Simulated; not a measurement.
# Formation energy of Bi_Sn in SnO₂

Bi on a Sn site (Bi_Sn) in SnO₂ (P4₂/mnm), in a supercell of 72 atoms. The energies are r²SCAN results of an electronic-structure code. Formation energies are given with chemical potentials of the pure elements. For Sn that is the Sn-rich limit. Other conditions shift all charge states alike, by an amount that depends on the compounds of Bi too. The solid line is the lowest formation energy, dotted lines continue each charge state, and the slope is the charge.

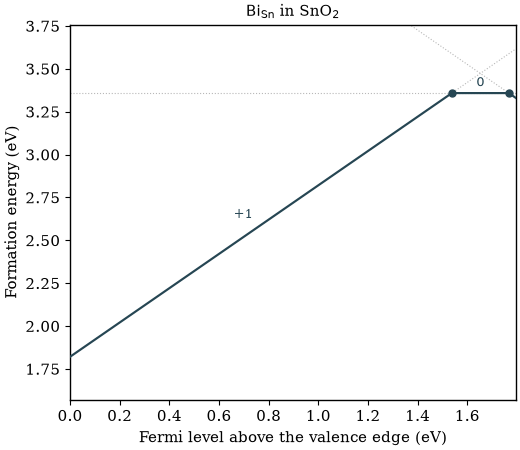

From the valence edge to the conduction edge the lowest charge state goes +1 → 0 → −1. The transition levels are ε(+1/0) = 1.54 eV and ε(0/−1) = 1.77 eV above the valence edge. ε(0/−1) lies so close to a band edge that a cell of 72 atoms can't tell it from a shallow level.

Charge states from +1 to −1 were run. The corrections for finite cell size reach 0.25 eV. The gap is 1.80 eV in r²SCAN, as a rule still less than the measured one. Bi is taken from the pure element. If one of its compounds is more stable under these conditions, the defect costs more, by the same amount in every charge state.

Unless a measurement is named, the values are calculated.

Wall times in the study that this comes from, which may hold more runs than are used here, all on 4 threads of Arm Neoverse V1, shared host:

| run | level | formula | atoms | charge | k-mesh | cutoff | runs | wall time |
| --- | --- | --- | --- | --- | --- | --- | --- | --- |
| relaxation of atoms | r2SCAN | Sn23BiO48 | 72 | -1 | 1×1×1 | 500 eV | 1 | 3.1 min |
| relaxation of atoms | r2SCAN, spin-polarised | Sn23BiO48 | 72 | 0 | 1×1×1 | 500 eV | 1 | 6.3 min |
| relaxation of atoms | r2SCAN | Sn23BiO48 | 72 | +1 | 1×1×1 | 500 eV | 1 | 2.9 min |
| relaxation of atoms | r2SCAN, spin-polarised | Sn23BiO48 | 72 | +1 | 1×1×1 | 500 eV | 1 | 5.9 min |
| relaxation of atoms and bands | r2SCAN | SnO2 | 6 | 0 | 2×2×3 | 500 eV | 1 | 6.5 s |
| SCF, from a saved state | r2SCAN | Sn23BiO48 | 72 | -1 | 2×2×2 | 500 eV | 1 | 3.3 min |
| SCF, from a saved state | r2SCAN, spin-polarised | Sn23BiO48 | 72 | 0 | 2×2×2 | 500 eV | 3 | 7.1 to 7.4 min each |
| SCF and fields at the nuclei, from a saved state | r2SCAN, spin-polarised | Sn23BiO48 | 72 | 0 | 2×2×2 | 500 eV | 1 | 6.5 min |
| SCF, from a saved state | r2SCAN | Sn23BiO48 | 72 | +1 | 2×2×2 | 500 eV | 1 | 2.9 min |
| SCF and fields at the nuclei, from a saved state | r2SCAN, spin-polarised | Sn23BiO48 | 72 | +1 | 2×2×2 | 500 eV | 1 | 6.3 min |
| SCF and bands | r2SCAN | SnO2 | 6 | 0 | 4×4×6 | 500 eV | 1 | 3.5 s |
| place-levels (post-processing) | r2SCAN | Sn23BiO48 | 72 | 0 | – | – | 1 | 0.5 s |

Each time is that of one step. Some steps read the files of earlier runs, which need not all be listed here.
